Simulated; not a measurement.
## C7H7O3S (charge −1): single-point calculation

- system: C7H7O3S (tosylate), charge −1, SMILES Cc1ccc(S(=O)(=O)[O-])cc1
- method: RHF/6-31G

The geometry comes from this level: PBE-D4/def2-SVP.

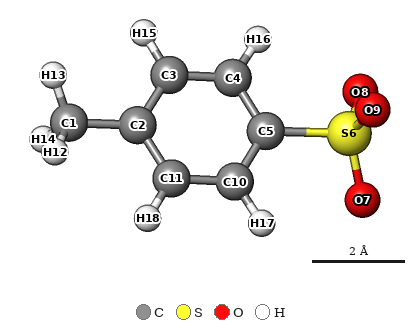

*The structure as given in the input (ball-and-stick view, seen at a tilt; atoms are numbered from 1 in the order of the input).*

Bond lengths as drawn: C–C 1.40 to 1.51 Å, C–H 1.10 to 1.11 Å, C–S 1.83 Å and O–S 1.50 Å.

## Results in brief

| quantity | value |
| --- | --- |
| outcome | converged |
| total energy | −24239.8243 eV |
| SCF solution under orbital rotations | stable |
| HOMO | −5.91 eV |
| LUMO | 6.43 eV |
| hardware | 4 threads of Arm Neoverse V1, 23 GiB of memory available, shared host |
| wall time | 1.1 s (CPU time 4.2 s) |
| peak memory | 0.32 GiB |

## The input
```yaml
crystal:
  periodic: [false, false, false]
  atoms:
    - {symbol: C, position_ang: [-2.964890, 0.418538, -0.157319]}
    - {symbol: C, position_ang: [-1.471330, 0.212567, -0.064517]}
    - {symbol: C, position_ang: [-0.571449, 1.236371, -0.429996]}
    - {symbol: C, position_ang: [0.815135, 1.034480, -0.382909]}
    - {symbol: C, position_ang: [1.335033, -0.198396, 0.041974]}
    - {symbol: S, position_ang: [3.146937, -0.434002, 0.196780]}
    - {symbol: O, position_ang: [3.341187, -1.902508, -0.045379]}
    - {symbol: O, position_ang: [3.718729, 0.462880, -0.862246]}
    - {symbol: O, position_ang: [3.417384, 0.009068, 1.604637]}
    - {symbol: C, position_ang: [0.453685, -1.230077, 0.402256]}
    - {symbol: C, position_ang: [-0.931984, -1.022592, 0.354021]}
    - {symbol: H, position_ang: [-3.509825, -0.190949, 0.593109]}
    - {symbol: H, position_ang: [-3.242398, 1.481172, 0.001671]}
    - {symbol: H, position_ang: [-3.362325, 0.128537, -1.156484]}
    - {symbol: H, position_ang: [-0.972388, 2.211190, -0.759574]}
    - {symbol: H, position_ang: [1.528678, 1.816257, -0.686762]}
    - {symbol: H, position_ang: [0.888323, -2.195218, 0.705916]}
    - {symbol: H, position_ang: [-1.618493, -1.837310, 0.644833]}
basis:
  gaussian: {orbitals: 6-31G}
total_charge: -1
hamiltonian: {xc: hf}
scf: {omitted_lower_state_checks: [starts]}
output: {orbitals: {seedname: orbitals}}
```

Command:
```bash
dft run in.yaml --threads 4 --pin off --events-out ev --progress --plain --max-ram 6963MiB
```

## The program's output
```
Functional definition: HF
  name "HF"
  cite "Fock, Z. Phys. 61, 126 (1930) doi:10.1007/BF01340294"
  parent pbe
  exchange = exact_x
  correlation = 0
these checks for a lower state are left out or cut short: starts
1487 factors; integrals over basis functions are off by at most 2.3e-4 eV
mean field evaluation 1: about -24230.6815 eV, gradient 5.9e1 eV
mean field evaluation 2: about -24230.7058 eV, gradient 5.9e1 eV
mean field evaluation 4: about -24239.6938 eV, gradient 5.9e0 eV
mean field evaluation 8: about -24239.8238 eV, gradient 2.5e-1 eV
mean field -24239.82428877 eV, -890.7971122691 hartree, gradient 3.0e-5 eV, S^2 0.000000; 0 other end points of the search recorded, 0 dependent functions left out
reference -24239.82428877 eV, -890.7971122691 hartree; 45, 45 occupied and 72, 72 virtual orbitals, 1487 factors
Total energy: -24239.82428877 eV, -890.7971122691 hartree
Checks for a lower state left out: starts
```

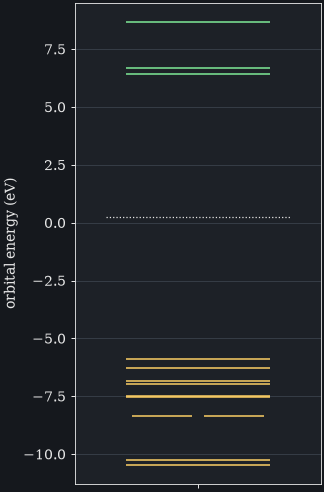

*Orbital energies near the frontier; the dotted line parts filled from empty levels, and levels within 0.02 eV of each other stand side by side.*

Highest filled −5.91 eV, lowest empty 6.43 eV, 12.34 eV apart.
